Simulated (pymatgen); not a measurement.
# AgPbSb₃S₆ in two crystal structures

AgPbSb₃S₆ is shown here in two structures: orthorhombic Cmc2₁ with a = 4.212 Å, b = 13.044 Å and c = 19.351 Å, and monoclinic Pc with a = 7.586 Å, b = 5.864 Å, c = 15.338 Å and β = 105.9°; both cells were computed by DFT. Both X-ray powder patterns were calculated from the crystal structure from 2° to 20° for Cu Kα₁ radiation (1.5406 Å) (kinematic theory, neutral, spherical atoms, the atoms at rest). Lines under 0.5 % of the strongest are left out.

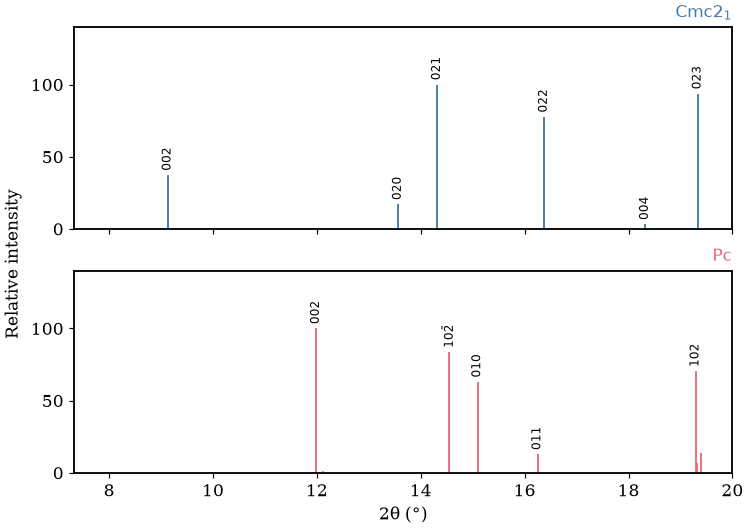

A line at 9.13° (37 %) points to Cmc2₁: Pc has none within 0.6° of it. A line at 11.99° (100 %) points to Pc: Cmc2₁ has none within 0.6° of it. The Cmc2₁ form takes 24.2 Å³ an atom, the Pc form 29.8 Å³. The simulation doesn't tell which of the two is stable.

What the underlying runs cost (pymatgen, X-ray powder pattern, AgSb3PbS6): 2 runs, 1.5 s each, on 1 thread of Arm Neoverse V1, shared host.
